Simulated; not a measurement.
A series of runs on LiNbO3 (R3c).

The structure is trigonal, space group R3c (No. 161). The conventional cell has a = 5.152 Å, b = 5.152 Å, c = 13.869 Å, α = 90.00°, β = 90.00°, γ = 120.00°. Li has 6 O at 2.07 to 2.24 Å nearest. Nearest to Nb lie 6 O at 1.88 to 2.13 Å. Nearest to O lie 2 Nb at 1.88 to 2.13 Å and 2 Li at 2.07 to 2.24 Å. Farther neighbours and most contacts between anions are not listed.

```
Li Nb O
1.0
     2.57580    1.48714    4.62300
    -2.57580    1.48714    4.62300
     0.00000   -2.97428    4.62300
Li Nb O
2 2 6
Direct
  0.28150 0.28150 0.28150
  0.78150 0.78150 0.78150
  0.00006 0.00006 0.00006
  0.50006 0.50006 0.50006
  0.11231 0.35836 0.71959
  0.71959 0.11231 0.35836
  0.35836 0.71959 0.11231
  0.21959 0.85836 0.61231
  0.85836 0.61231 0.21959
  0.61231 0.21959 0.85836
```

The cell and positions come from the Crystallography Open Database and are kept as given unless a step says otherwise.

Gaps on one mesh (4×4×4 mesh, 443 empty bands, screening to 150 eV, PAW set soft_1 files) as the start is changed. Program: an electronic-structure code.

| run | U (eV) | start gap (eV) | G0W0 gap (eV) |
| --- | --- | --- | --- |
| PBE | 0 | 3.619 | 5.153 |
| PBE+U(Nb-d,2) | 2 | 3.761 | 5.092 |
| PBE+U(Nb-d,6) | 6 | 4.125 | 4.954 |

Question: Fit the last column against U by a straight line and predict the withheld run, PBE+U(Nb-d,4) (U = 4). How good is the prediction?

Least squares: the means are x = 2.667 and y = 5.066 eV; Σ(x − x̄)(y − ȳ) = -0.6239 and Σ(x − x̄)² = 18.67, so the slope is -0.03342.

G0W0: 5.156 −0.0334 x eV, with an r.m.s. residual of 0.003 eV. It predicts 5.022 eV; the run gave 5.025 eV, a miss of +0.003 eV, 2 % of the range of the series. The prediction is good.

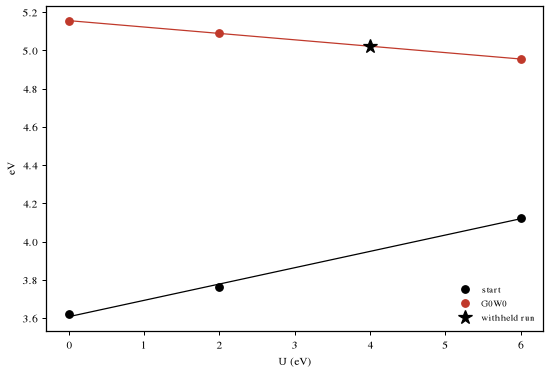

The fit and the withheld run.

The slopes are 0.085 (start) and -0.033 (G0W0) eV per unit.

Limits: not at the basis limit; no spin-orbit coupling.

Measured cost of this study's runs, whether or not they are used above (G0W0, LiNbO3, 10 atoms, k-mesh 4×4×4, cutoff 420 eV, 443 empty bands, screening cutoff 150 eV, contour deformation), all on 1 × NVIDIA H100 80GB HBM3 (shared by up to 6 runs) with 3 threads of AMD EPYC 7R13 (Zen 3), shared host:

| level | runs | wall time |
| --- | --- | --- |
| PBE | 1 | 25 s |
| PBE+U | 3 | 57 to 79 s each |

[Paths, hosts, dates, memory and timing lines, banners, echoed tables and standing remarks are left out of the program output.]

[Logs are printed without paths, hosts, clocks, repeated set-up lines and the standing remarks that a program may print on its own settings, such as how far it seeks lower states.]

[Runs of the session that timed out or met a known fault of the program may be left out.]

[Cells called generated may have been cut or substituted from an entry of the Crystallography Open Database or the Materials Project.]

[Hosts, paths, dates, database ids (printed as entryN), source tags and the programs' standing remarks are cut or masked in the printed files.]
